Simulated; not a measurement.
# Au on the Ge site in Ge₃N₄: how the atoms around it move

Au on the Ge site in Ge₃N₄, a crystal with space group P6₃/m: charge state +1, in a supercell of 56 atoms. The atoms were relaxed with PBEsol.

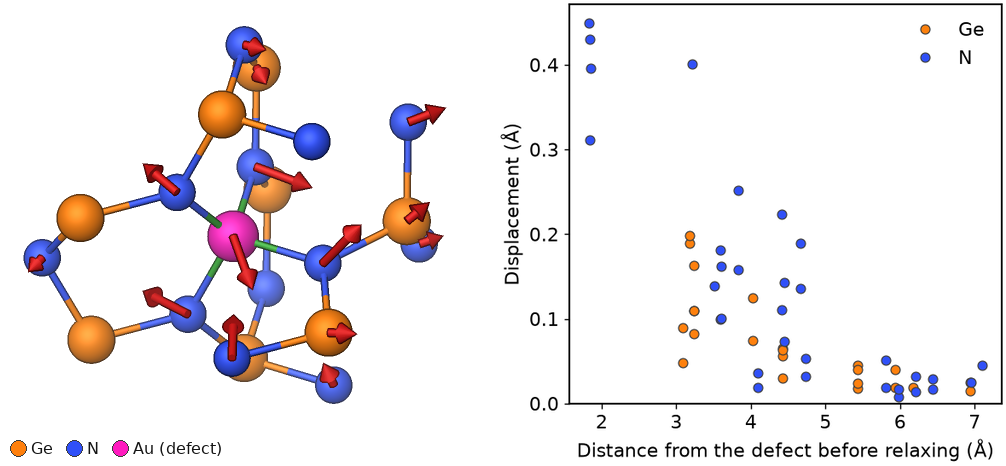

Left: the surroundings of the defect before relaxing, with arrows 3 times as long as the displacements. Right: how far each other atom moves.

The nearest neighbours of the Au atom are four N. Their distance from it grows from 1.84 to 2.04 Å on average. They don't all do so alike: afterwards they lie between 1.91 and 2.11 Å away. Most of their motion is sideways. Au itself leaves the site's centre by 0.41 Å. The largest displacement of another atom is 0.45 Å; beyond 4.0 Å, half the shortest distance between a defect and its periodic image, no atom moves by more than 0.23 Å.

Run time: 3.1 min on 4 threads of Arm Neoverse V1, shared host (relaxation of atoms, PBEsol, Ge23AuN32, 56 atoms, charge +1, k-mesh 1×1×1, cutoff 420 eV).
